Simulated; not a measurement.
## C2H7AlClF: nudged elastic band

The run: nudged elastic band of C2H7AlClF. Method and program: RKS BLYP-D4/def2-SVP.

Figures and captions count atoms from 1; the log counts them from 0 in places.

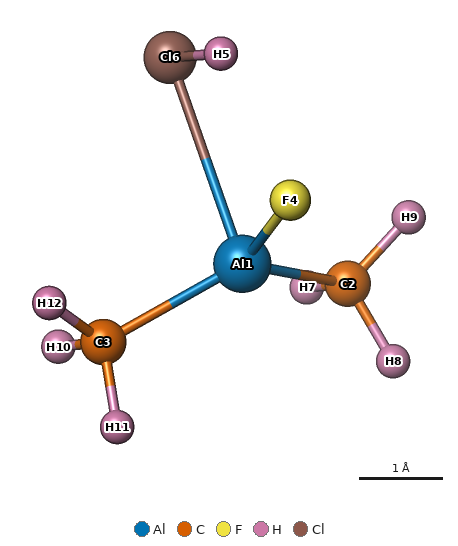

Figure 1. The input geometry (ball-and-stick view, seen at a tilt; atoms are numbered from 1 in the order of the input). Sticks mark near contacts. Bond lengths as drawn: Al–C 1.94 Å, Al–Cl 2.70 Å, Al–F 1.69 Å, Cl–H 1.29 Å and C–H 1.09 to 1.10 Å.

The input:
```yaml
crystal:
  periodic: [false, false, false]
  atoms:
    - {symbol: Al, position_ang: [-0.228169, -0.242689, 0.237660]}
    - {symbol: C, position_ang: [1.492651, 0.017081, 1.105470]}
    - {symbol: C, position_ang: [-0.498292, -0.771058, -1.614282]}
    - {symbol: F, position_ang: [-1.554909, -0.427878, 1.262155]}
    - {symbol: H, position_ang: [-1.955359, 1.616793, 0.960436]}
    - {symbol: Cl, position_ang: [-1.163704, 2.287396, 0.189358]}
    - {symbol: H, position_ang: [2.182686, 0.582205, 0.471615]}
    - {symbol: H, position_ang: [1.971955, -0.945033, 1.316767]}
    - {symbol: H, position_ang: [1.397991, 0.547120, 2.056724]}
    - {symbol: H, position_ang: [0.159800, -0.218244, -2.291550]}
    - {symbol: H, position_ang: [-0.275412, -1.834581, -1.753456]}
    - {symbol: H, position_ang: [-1.529137, -0.611112, -1.940995]}
basis:
  gaussian: {orbitals: def2-SVP}
hamiltonian: {xc: {name: BLYP}, dispersion: d4}
neb:
  images: 3
  climbing: true
  max_iterations: 40
  initial_path: idpp
  max_displacement: 0.1
  final_atoms:
    - {symbol: Al, position_ang: [-1.273393, -0.156100, 0.070399]}
    - {symbol: C, position_ang: [1.293881, 0.518147, 1.155197]}
    - {symbol: C, position_ang: [-0.482977, -0.645655, -1.619243]}
    - {symbol: F, position_ang: [-1.518365, -1.275985, 1.257568]}
    - {symbol: H, position_ang: [0.656707, 1.304213, 0.736499]}
    - {symbol: Cl, position_ang: [-2.222481, 1.691263, 0.365286]}
    - {symbol: H, position_ang: [1.974486, 0.149887, 0.390112]}
    - {symbol: H, position_ang: [0.718900, -0.313612, 1.573604]}
    - {symbol: H, position_ang: [1.854507, 0.967343, 1.974428]}
    - {symbol: H, position_ang: [0.030434, 0.201522, -2.079621]}
    - {symbol: H, position_ang: [0.227599, -1.467585, -1.506865]}
    - {symbol: H, position_ang: [-1.259198, -0.973438, -2.317461]}
```

Run on 8 threads of Arm Neoverse V1, 23 GiB of memory available, shared host.

Launch command:
```bash
dft run in.yaml --threads 8 --pin off --events-out ev --progress --plain --max-ram 19148MiB
```

Output:
```
Functional definition: BLYP
  name "BLYP"
  cite "Becke, Phys. Rev. A 38, 3098 (1988) doi:10.1103/PhysRevA.38.3098"
  cite "Lee, Yang & Parr, Phys. Rev. B 37, 785 (1988) doi:10.1103/PhysRevB.37.785"
  parameter beta = 0.0042
  parameter a = 0.04918
  parameter b = 0.132
  parameter c = 0.2533
  parameter d = 0.349
  exchange = b88_x(beta = beta)
  correlation = lyp_c(a = a, b = b, c = c, d = d)
1258 factors; their error is unknown
mean field evaluation 1: about -23997.5058 eV, gradient 8.8e1 eV
mean field evaluation 2: about -23969.1137 eV, gradient 1.3e2 eV
mean field evaluation 4: about -24015.5004 eV, gradient 1.2e1 eV
mean field evaluation 8: about -24015.7899 eV, gradient 1.1e-1 eV
mean field evaluation 16: about -24015.7310 eV, gradient 2.7e-4 eV
mean field -24015.73098436 eV, -882.5618352282 hartree, gradient 4.2e-5 eV, S^2 0.000000; 0 other end points of the search recorded, 0 dependent functions left out
the calculation of the forces begins
reference -24015.73133606 eV, -882.5618481529 hartree; 29, 29 occupied and 84, 84 virtual orbitals, 1258 factors
1258 factors; their error is unknown
mean field evaluation 32: about -24017.2405 eV, gradient 9.0e-4 eV
mean field -24017.24053255 eV, -882.6173101009 hartree, gradient 3.4e-5 eV, S^2 0.000000; 0 other end points of the search recorded, 0 dependent functions left out
[... from here on the field's lines of each further geometry are left out, up to the last ...]
WARN: NEB end point (image 0): max|allowed force component| = 6.817e-1 eV/Å (the criterion of neb.relax_end_points is 1.000e-2). That is over neb.f_tol: it is no minimum, so the barrier can be far off. Relax it first
WARN: NEB end point (image 4): max|allowed force component| = 7.139e-1 eV/Å (the criterion of neb.relax_end_points is 1.000e-2). That is over neb.f_tol: it is no minimum, so the barrier can be far off. Relax it first
NEB iter   1: max|band force component| = 3.476e0 eV/Å  barrier→ = 2.5163 eV  barrier← = 4.0255 eV  Δτ_max = 0.0993 Å  (145 SCF iters)
NEB iter   2: max|band force component| = 3.457e0 eV/Å  barrier→ = 2.1549 eV  barrier← = 3.6641 eV  Δτ_max = 0.0980 Å  (97 SCF iters)
NEB iter   3: max|band force component| = 2.790e0 eV/Å  barrier→ = 1.8692 eV  barrier← = 3.3784 eV  Δτ_max = 0.0974 Å  (90 SCF iters)
NEB iter   4: max|band force component| = 2.361e0 eV/Å  barrier→ = 1.6811 eV  barrier← = 3.1903 eV  Δτ_max = 0.0988 Å  (90 SCF iters)
NEB iter   5: max|band force component| = 2.260e0 eV/Å  barrier→ = 1.3868 eV  barrier← = 2.8960 eV  Δτ_max = 0.1000 Å  (91 SCF iters)
NEB iter   6: max|band force component| = 2.133e0 eV/Å  barrier→ = 1.1197 eV  barrier← = 2.6288 eV  Δτ_max = 0.1000 Å  (89 SCF iters)
NEB iter   7: max|band force component| = 2.089e0 eV/Å  barrier→ = 0.9016 eV  barrier← = 2.4107 eV  Δτ_max = 0.1000 Å  (91 SCF iters)
NEB iter   8: max|band force component| = 1.846e0 eV/Å  barrier→ = 0.6255 eV  barrier← = 2.1347 eV  Δτ_max = 0.1000 Å  (88 SCF iters)
NEB iter   9: max|band force component| = 1.068e0 eV/Å  barrier→ = 0.4996 eV  barrier← = 2.0087 eV  Δτ_max = 0.1000 Å  (88 SCF iters)
NEB iter  10: max|band force component| = 3.937e-1 eV/Å  barrier→ = 0.3659 eV  barrier← = 1.8751 eV  CI = image 2  Δτ_max = 0.1000 Å  (88 SCF iters)
NEB iter  11: max|band force component| = 3.612e-1 eV/Å  barrier→ = 0.3403 eV  barrier← = 1.8495 eV  CI = image 2  Δτ_max = 0.1000 Å  (88 SCF iters)
NEB iter  12: max|band force component| = 2.641e-1 eV/Å  barrier→ = 0.2879 eV  barrier← = 1.7971 eV  CI = image 2  Δτ_max = 0.1000 Å  (88 SCF iters)
NEB iter  13: max|band force component| = 2.489e-1 eV/Å  barrier→ = 0.2703 eV  barrier← = 1.7795 eV  CI = image 2  Δτ_max = 0.1000 Å  (87 SCF iters)
NEB iter  14: max|band force component| = 1.804e-1 eV/Å  barrier→ = 0.2618 eV  barrier← = 1.7710 eV  CI = image 2  Δτ_max = 0.1000 Å  (88 SCF iters)
NEB iter  15: max|band force component| = 8.680e-2 eV/Å  barrier→ = 0.2577 eV  barrier← = 1.7669 eV  CI = image 2  Δτ_max = 0.0607 Å  (87 SCF iters)
NEB iter  16: max|band force component| = 1.825e-1 eV/Å  barrier→ = 0.2564 eV  barrier← = 1.7656 eV  CI = image 2  Δτ_max = 0.0300 Å  (89 SCF iters)
NEB iter  17: max|band force component| = 5.545e-2 eV/Å  barrier→ = 0.2558 eV  barrier← = 1.7650 eV  CI = image 2  Δτ_max = 0.0303 Å  (90 SCF iters)
NEB iter  18: max|band force component| = 4.058e-2 eV/Å  barrier→ = 0.2549 eV  barrier← = 1.7641 eV  CI = image 2  Δτ_max = 0.0302 Å  (91 SCF iters)
NEB iter  19: max|band force component| = 3.469e-2 eV/Å  barrier→ = 0.2539 eV  barrier← = 1.7631 eV  CI = image 2  Δτ_max = 0.0603 Å  (31 SCF iters)
NEB iter  20: max|band force component| = 5.465e-2 eV/Å  barrier→ = 0.2522 eV  barrier← = 1.7614 eV  CI = image 2  Δτ_max = 0.0613 Å  (28 SCF iters)
NEB iter  21: max|band force component| = 1.026e-1 eV/Å  barrier→ = 0.2507 eV  barrier← = 1.7599 eV  CI = image 2  Δτ_max = 0.0303 Å  (88 SCF iters)
NEB iter  22: max|band force component| = 9.446e-2 eV/Å  barrier→ = 0.2501 eV  barrier← = 1.7593 eV  CI = image 2  Δτ_max = 0.0303 Å  (89 SCF iters)
NEB iter  23: max|band force component| = 5.303e-2 eV/Å  barrier→ = 0.2496 eV  barrier← = 1.7588 eV  CI = image 2  Δτ_max = 0.0302 Å  (88 SCF iters)
the calculation of the forces begins
reference -24016.78240079 eV, -882.6004740691 hartree; 29, 29 occupied and 84, 84 virtual orbitals, 1258 factors
these checks for a lower state are left out or cut short: stability, starts, cluster_reference, orbital_swaps, neighbouring_geometries, increment
1258 factors; their error is unknown
mean field evaluation 832: about -24015.4490 eV, gradient 6.6e-4 eV
mean field -24015.44898937 eV, -882.5514721035 hartree, gradient 2.6e-6 eV, S^2 0.000000; 0 other end points of the search recorded, 0 dependent functions left out
the calculation of the forces begins
reference -24015.44934352 eV, -882.5514851180 hartree; 29, 29 occupied and 84, 84 virtual orbitals, 1258 factors
NEB iter  24: max|band force component| = 4.022e-2 eV/Å  barrier→ = 0.2491 eV  barrier← = 1.7583 eV  CI = image 2  CI's point: of a kind that is not told: the force calls were inconclusive, a negative curvature could not be distinguished from the path's own, the only one lies far off the path, or fixed occupations may fill a level only in part  Δτ_max = 0.0000 Å  (852 SCF iters)
```

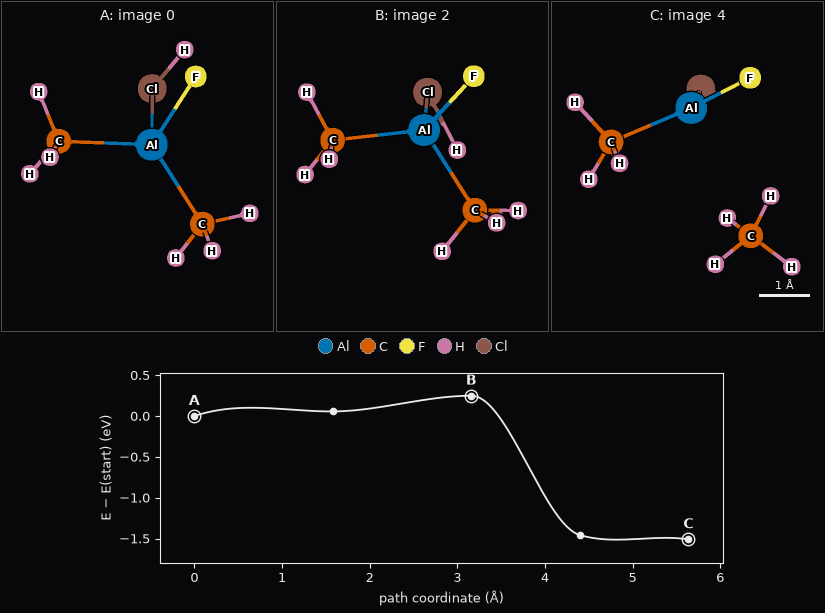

Figure 2. Images of the last band (counted from 0; ball-and-stick, seen at a tilt) above the energy along the path; the line is a cubic interpolation that uses the forces. The highest image is number 2, 0.249 eV above the start and 1.758 eV above the end (the climbing image); the end lies 1.509 eV below the start. The path is 5.64 Å long. The band converged in 24 iterations. The end points carry forces over 0.1 eV/Å, so they aren't fully relaxed minima and the barriers are approximate.

```
Total energy: -24015.96743960 eV, -882.5705247978 hartree
Atom 0 at    -0.618541    -0.291436     0.012506 Å, force    -0.001515    -0.007083     0.000111 eV/Å
Atom 1 at     0.773973     0.211860     1.423701 Å, force    -0.001608     0.007650     0.006596 eV/Å
Atom 2 at    -0.039818    -0.643032    -1.816291 Å, force    -0.006213     0.004934     0.017997 eV/Å
Atom 3 at    -1.910899    -1.145732     0.685967 Å, force    -0.002765     0.000711    -0.000760 eV/Å
Atom 4 at    -0.332497     1.433560     0.955268 Å, force     0.000963    -0.003096    -0.001695 eV/Å
Atom 5 at    -1.348789     2.101033     0.189243 Å, force     0.001091     0.007398     0.001688 eV/Å
Atom 6 at     1.734708     0.542950     0.980304 Å, force    -0.000981    -0.002848    -0.003700 eV/Å
Atom 7 at     0.917860    -0.830584     1.796697 Å, force     0.003425    -0.002934    -0.002688 eV/Å
Atom 8 at     0.608059     0.792961     2.357235 Å, force    -0.000984    -0.001286    -0.003171 eV/Å
Atom 9 at     0.768252     0.042552    -2.144386 Å, force    -0.000520    -0.000572    -0.004982 eV/Å
Atom 10 at     0.336964    -1.683095    -1.918310 Å, force     0.005965     0.001266    -0.004036 eV/Å
Atom 11 at    -0.889171    -0.531037    -2.522032 Å, force     0.003143    -0.004140    -0.005361 eV/Å
Dipole moment:     0.461718     0.181158     0.025759 e Å
```

The last band as extended XYZ (Å, eV, eV/Å):
```
12
Properties=species:S:1:pos:R:3:forces:R:3 image=0 energy=-24016.21623
Al   -0.2282   -0.2427    0.2377    0.5083   0.0110  -0.3743
C     1.4927    0.0171    1.1055   -0.3061  -0.0360  -0.1452
C    -0.4983   -0.7711   -1.6143    0.0356   0.1003   0.3216
F    -1.5549   -0.4279    1.2622   -0.6817  -0.0747   0.5201
H    -1.9554    1.6168    0.9604   -0.3426  -0.3937   0.3646
Cl   -1.1637    2.2874    0.1894    0.3221   0.4964  -0.3792
H     2.1827    0.5822    0.4716    0.3518   0.2788  -0.3097
H     1.9720   -0.9450    1.3168    0.2392  -0.4726   0.1059
H     1.3980    0.5471    2.0567   -0.0456   0.2663   0.4778
H     0.1598   -0.2182   -2.2915    0.3250   0.2678  -0.3442
H    -0.2754   -1.8346   -1.7535    0.1086  -0.5225  -0.0713
H    -1.5291   -0.6111   -1.9410   -0.5147   0.0790  -0.1661
12
Properties=species:S:1:pos:R:3:forces:R:3 image=1 energy=-24016.15965
Al   -0.3708   -0.4624    0.1554    0.0255   0.0150  -0.0065
C     1.1742    0.0136    1.2785   -0.0063  -0.0054  -0.0117
C    -0.3253   -0.7615   -1.7837    0.0032  -0.0016   0.0161
F    -1.7265   -1.0336    0.9995   -0.0216  -0.0086   0.0087
H    -1.0563    2.3100    1.3194   -0.0050   0.0058   0.0074
Cl   -1.2644    2.1522    0.0416    0.0011  -0.0026  -0.0093
H     1.8536    0.7366    0.7794   -0.0009   0.0042   0.0034
H     1.7816   -0.8887    1.5096    0.0093  -0.0070   0.0072
H     0.8732    0.4444    2.2578    0.0012  -0.0007   0.0008
H     0.3959   -0.0895   -2.2954   -0.0053  -0.0015  -0.0084
H    -0.0130   -1.8042   -2.0116   -0.0002   0.0005  -0.0047
H    -1.3221   -0.6170   -2.2507   -0.0010   0.0019  -0.0030
12
Properties=species:S:1:pos:R:3:forces:R:3 image=2 energy=-24015.96709
Al   -0.6185   -0.2914    0.0125   -0.0015  -0.0071   0.0001
C     0.7740    0.2119    1.4237   -0.0016   0.0076   0.0066
C    -0.0398   -0.6430   -1.8163   -0.0062   0.0049   0.0180
F    -1.9109   -1.1457    0.6860   -0.0028   0.0007  -0.0008
H    -0.3325    1.4336    0.9553    0.0010  -0.0031  -0.0017
Cl   -1.3488    2.1010    0.1892    0.0011   0.0074   0.0017
H     1.7347    0.5430    0.9803   -0.0010  -0.0028  -0.0037
H     0.9179   -0.8306    1.7967    0.0034  -0.0029  -0.0027
H     0.6081    0.7930    2.3572   -0.0010  -0.0013  -0.0032
H     0.7683    0.0426   -2.1444   -0.0005  -0.0006  -0.0050
H     0.3370   -1.6831   -1.9183    0.0060   0.0013  -0.0040
H    -0.8892   -0.5310   -2.5220    0.0031  -0.0041  -0.0054
12
Properties=species:S:1:pos:R:3:forces:R:3 image=3 energy=-24017.67383
Al   -1.0253   -0.0855   -0.3733   -0.1553   0.0763  -0.1130
C     0.6706    0.4219    1.6504    0.0556   0.0915   0.0661
C     0.1909   -0.6285   -1.7897    0.0042   0.0216   0.0059
F    -1.8884   -1.2211    0.5216    0.0251   0.0033   0.0246
H    -0.0392    1.0840    1.0991    0.1581  -0.1224   0.0732
Cl   -1.8353    1.9011   -0.3628   -0.1391  -0.0503  -0.1220
H     1.6912    0.6099    1.2743    0.0331  -0.0097   0.0362
H     0.4425   -0.6603    1.6203   -0.1032   0.0252  -0.1060
H     0.5611    0.7550    2.6981    0.1057  -0.0319   0.0938
H     1.0764    0.0326   -1.8835   -0.0083   0.0087   0.0254
H     0.5369   -1.6792   -1.7163   -0.0147   0.0147   0.0545
H    -0.3813   -0.5299   -2.7381    0.0389  -0.0269  -0.0385
12
Properties=species:S:1:pos:R:3:forces:R:3 image=4 energy=-24017.72540
Al   -1.2699   -0.0161   -0.1947    0.3334   0.3669  -0.5972
C     1.0765    0.3684    1.4080   -0.0373   0.0123   0.0000
C    -0.2058   -0.5818   -1.7004   -0.1458   0.0898   0.2839
F    -1.8711   -1.1077    0.8873   -0.3611  -0.7085   0.7139
H     0.6261    1.2213    0.8895   -0.2266   0.3273  -0.2094
Cl   -2.0577    1.9227   -0.0501   -0.1733   0.4345   0.0377
H     1.8567   -0.0688    0.7881    0.4065  -0.2251  -0.3135
H     0.3428   -0.3973    1.6781   -0.3443  -0.3102   0.0704
H     1.5014    0.7499    2.3360    0.2399   0.1932   0.4810
H     0.4782    0.2061   -2.0237    0.3431   0.3900  -0.1663
H     0.3751   -1.4771   -1.4676    0.2949  -0.4514   0.1117
H    -0.8524   -0.8196   -2.5506   -0.3295  -0.1187  -0.4122
```

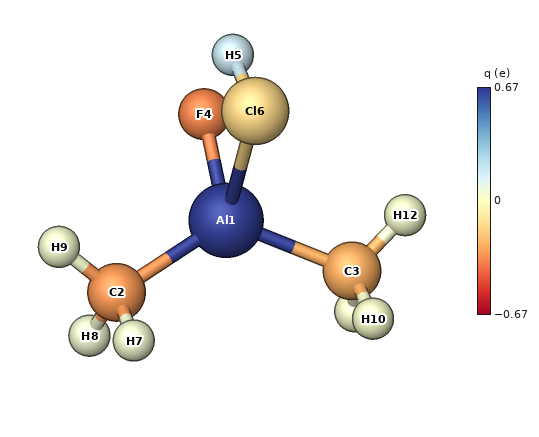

Figure 3. Mulliken charges, as the colour of each atom (ball-and-stick view, seen at an oblique angle; atoms are numbered from 1 in the order of the input). By element: Al +0.64, C −0.30 to −0.26, F −0.34, H +0.03 to +0.18 and Cl −0.15 e.

Key numbers:

```tsv
quantity	value
outcome	converged
highest image above the start	0.249 eV
highest image above the end	1.758 eV
dipole moment (one image of the band)	2.39 D
wall time	70 s (CPU time 8 min)
peak memory	0.58 GiB
```
